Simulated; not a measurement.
# TiO₂: crystal structure

TiO₂, cubic, space group Fd3̄m (No. 227); a = 8.327 Å. This is the relaxed structure, by PBEsol.

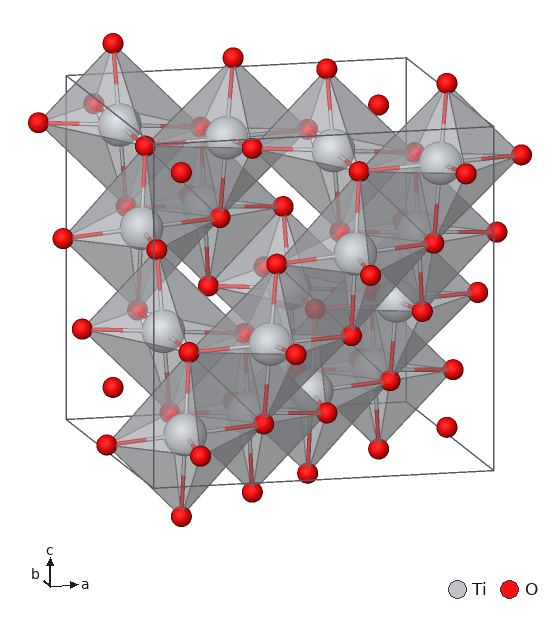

The Ti atoms sit inside the shaded polyhedra. Thin lines mark the conventional cell. Atoms beyond the cell are drawn where they complete the neighbours of those inside.

Around each Ti lie six O, at the corners of a distorted octahedron, 1.96 Å away. The TiO₆ octahedra share edges with one another. Each O is bound to three Ti. Taken together, the bonds run through the whole crystal in three dimensions.

With 16 formula units in a cell of 577.4 Å³ the density is 3.67 g/cm³. TiO₂ normally takes another structure (P4₂/mnm).

Measured cost: 10 s on 4 threads of Arm Neoverse V1, shared host (cell relaxation, PBEsol, TiO2, 12 atoms, k-mesh 6×6×6, cutoff 600 eV).
